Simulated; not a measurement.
```xyz
4
Lattice="0.0000 -3.3188 3.3188 3.3188 -3.3188 0.0000 3.3188 0.0000 3.3188" Properties=species:S:1:pos:R:3 pbc="T T T"
Ta    0.0000    0.0000    0.0000
Ta    1.6594   -1.6594    1.6594
Ta    3.3188   -3.3188    3.3188
Ta    4.9782   -4.9782    4.9782
```

Space group Im-3m.

Level of theory: DFT PBE, scalar-relativistic, plane waves, PAW.

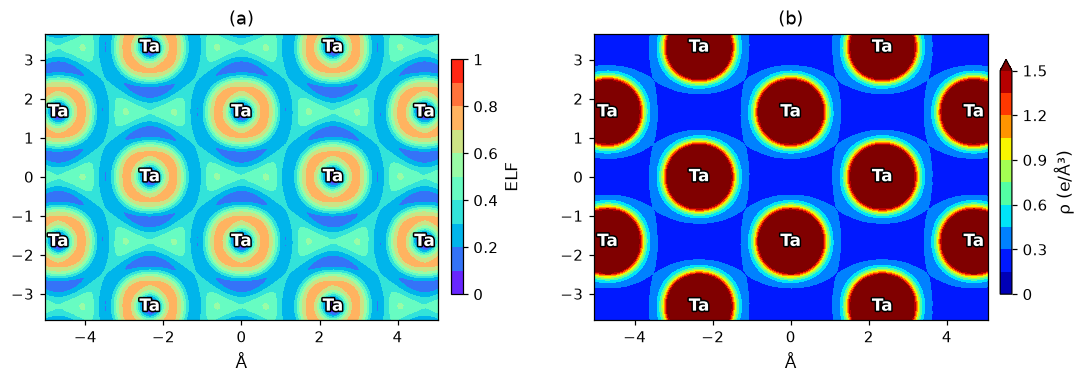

Ta. (a) electron localisation function; (b) valence pseudo-density on the (101̄) plane of the calculation cell.

Read the bonding off the picture.

Answer.
- The section cuts through Ta sites.
- Ta–Ta (2.87 Å): the density is about 0.3 e/Å³ at the midpoint; the ELF is about 0.30 at the midpoint.
- Between the atoms the lowest density in this plane is 0.22 e/Å³.
- The features right at Ta lie inside the PAW spheres, where the map follows smoothed inner orbitals and isn't to be read closely.

Does the calculation make it a metal, or give it a gap?

Answer. It is gapless in this calculation (a metal or semimetal).

Cost: the PBE single point behind this (4 atoms in its input) needed 14 s of wall time on one thread of Intel Xeon at 2.5 GHz (Skylake/Cascade Lake), with a peak memory of 0.4 GiB. The host was shared with other jobs. The program was a development build.
